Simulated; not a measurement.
# LiPH₂ (triplet): inputs that go wrong at distance P1–H4 = 3.798 Å

3 inputs are run for LiPH₂ (triplet) as typed; the log has to tell whether the result can be used and what must change.

Computed with an electronic-structure code, Gaussian basis. Level: the settings change from run to run.

44 further runs of the same task are left out: 23 for a known fault of the program, 18 that didn't finish, 3 set aside as unsound or not needed.

### Step 1. What is computed

The geometry derives from a PBE0/def2-TZVP stationary point (not a proven minimum). One bond is set to the value named and the two fragments are kept rigid.

4 atoms, charge 0, spin multiplicity 3.

Atoms are counted from 1 here; the program's logs count them from 0.

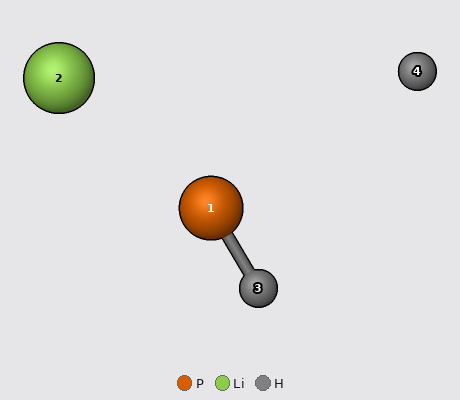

The geometry (phosphorus orange, lithium green, hydrogen grey); atoms are numbered from 1 in the order of the file.

Coordinates:

| atom | x (Å) | y (Å) | z (Å) |
| --- | --- | --- | --- |
| P1 | 0.0000 | 0.0849 | 0.4721 |
| Li2 | 0.0000 | 0.0565 | -2.5943 |
| H3 | 0.0000 | 0.5619 | 1.8201 |
| H4 | 0.0000 | -3.5610 | 1.5359 |

### Step 2. Input 1

in.yaml

```yaml
crystal:
  periodic: [false, false, false]
  atoms:
    - {symbol: P, position_ang: [0.000000, 0.084934, 0.472145]}
    - {symbol: Li, position_ang: [0.000000, 0.056505, -2.594259]}
    - {symbol: H, position_ang: [0.000000, 0.561915, 1.820071]}
    - {symbol: H, position_ang: [0.000000, -3.561040, 1.535946]}
basis:
  gaussian: {orbitals: 6-31G, point_charges: [{charge: 0.50, position_ang: [3.050, 0.774, -0.850]}]}
magnetization: {spin_polarized: false, initial_magnetization: 2}
correlation: {method: dmrg, electrons: outside_noble_gas}
```

On the command line:

```
$ dft run in.yaml --threads 1 --pin off --events-out ev --progress --plain --max-ram 2393MiB
```

Output:

```text
Error: YAML parse error: error: line 11 column 23: unknown variant `dmrg`, expected one of mp2, rpa, ccsd, ccsd_t, bccd, bccd_t, ccsdt, ccsdt_q, ccsdt_q_b, ccsdtq, fci, sc_nevpt2, fic_nevpt4_sd, fic_mrcisd_q, fic_mrcisd_q_relaxed
  --> <input>:11:23
   |
 9 |   gaussian: {orbitals: 6-31G, point_charges: [{charge: 0.50, position_ang: [3.050, 0.77…
10 | magnetization: {spin_polarized: false, initial_magnetization: 2}
11 | correlation: {method: dmrg, electrons: outside_noble_gas}
   |                       ^ unknown variant `dmrg`, expected one of mp2, rpa, ccsd, ccsd_t, bccd, bccd_t, ccsdt, ccsdt_q, ccsdt_q_b, ccsdtq, fci, sc_nevpt2, fic_nevpt4_sd, fic_mrcisd_q, fic_mrcisd_q_relaxed
```

It took 0.03 s on 1 thread of Intel Xeon at 2.60GHz, shared host.

What is wrong: The run was refused. The method's name isn't one that the program knows. Cure: name one from the list in the message.

### Step 3. Input 2

in.yaml

```yaml
crystal:
  periodic: [false, false, false]
  atoms:
    - {symbol: P, position_ang: [0.000000, 0.084934, 0.472145]}
    - {symbol: Li, position_ang: [0.000000, 0.056505, -2.594259]}
    - {symbol: H, position_ang: [0.000000, 0.561915, 1.820071]}
    - {symbol: H, position_ang: [0.000000, -3.561040, 1.535946]}
basis:
  gaussian: {orbitals: 6-31G}
magnetization: {spin_polarized: false, initial_magnetization: 2}
correlation: {method: caspt2, electrons: valence}
output: {forces: true}
```

Same command.

Output:

```text
Error: YAML parse error: error: line 11 column 23: unknown variant `caspt2`, expected one of mp2, rpa, ccsd, ccsd_t, bccd, bccd_t, ccsdt, ccsdt_q, ccsdt_q_b, ccsdtq, fci, sc_nevpt2, fic_nevpt4_sd, fic_mrcisd_q, fic_mrcisd_q_relaxed
  --> <input>:11:23
   |
 9 |   gaussian: {orbitals: 6-31G}
10 | magnetization: {spin_polarized: false, initial_magnetization: 2}
11 | correlation: {method: caspt2, electrons: valence}
   |                       ^ unknown variant `caspt2`, expected one of mp2, rpa, ccsd, ccsd_t, bccd, bccd_t, ccsdt, ccsdt_q, ccsdt_q_b, ccsdtq, fci, sc_nevpt2, fic_nevpt4_sd, fic_mrcisd_q, fic_mrcisd_q_relaxed
12 | output: {forces: true}
   |
```

Run time: 0.03 s. Hardware: 1 thread of Intel Xeon at 2.60GHz, shared host.

**Diagnosis.** The run was refused. The method's name isn't one that the program knows. Cure: name one from the list in the message.

### Step 4. Input 3

in.yaml

```yaml
crystal:
  periodic: [false, false, false]
  atoms:
    - {symbol: P, position_ang: [0.000000, 0.084934, 0.472145]}
    - {symbol: Li, position_ang: [0.000000, 0.056505, -2.594259]}
    - {symbol: H, position_ang: [0.000000, 0.561915, 1.820071]}
    - {symbol: H, position_ang: [0.000000, -3.561040, 1.535946]}
basis:
  gaussian: {orbitals: "6-31++G**", point_charges: [{charge: 1.00, position_ang: [3.403, 0.060, -0.074]}]}
magnetization: {spin_polarized: false, initial_magnetization: 2}
correlation: {active_space: {ras: {orbitals: [9, 2, 43], electrons: 21, max_holes: 2, max_particles: 2}, fixed_orbitals: true}}
```

Same command.

Output:

```text
Functional definition: HF
  name "HF"
  cite "Fock, Z. Phys. 61, 126 (1930) doi:10.1007/BF01340294"
  parent pbe
  exchange = exact_x
  correlation = 0
492 factors; integrals over basis functions are off by at most 7.4e-4 eV
mean field evaluation 1: about -9501.8354 eV, gradient 1.2e1 eV
mean field evaluation 2: about -9501.8468 eV, gradient 1.2e1 eV
mean field evaluation 4: about -9502.9662 eV, gradient 1.8e0 eV
mean field evaluation 8: about -9503.0265 eV, gradient 5.2e-1 eV
mean field evaluation 16: about -9503.0344 eV, gradient 1.6e-6 eV
mean field evaluation 32: about -9502.3701 eV, gradient 2.6e-1 eV
mean field -9503.03439816 eV, -349.2300727443 hartree, gradient 2.6e-6 eV, S^2 2.000000; 4 other end points of the search recorded, 0 dependent functions left out
reference -9503.03439816 eV, -349.2300727443 hartree; 11, 9 occupied and 43, 45 virtual orbitals, 492 factors
Error: 21 electrons in 54 orbitals form no window around the highest filled level of the reference
```

Run time: 0.57 s. Hardware: 1 thread of Intel Xeon at 2.60GHz, shared host.

What is wrong: The run stopped with an error. The electron count of the restricted space is wrong. To mend it, count the correlated electrons again.

### Step 5. Summary

| input | level | ended | cause | time |
| --- | --- | --- | --- | --- |
| 1 | 'dmrg'/6-31G | refused | the method's name isn't one that the program knows | 0.03 s |
| 2 | 'caspt2'/6-31G | refused | the method's name isn't one that the program knows | 0.03 s |
| 3 | CISD/6-31++G** | stopped by an error | the electron count of the restricted space is wrong | 0.57 s |

2 refused, 1 stopped by an error.
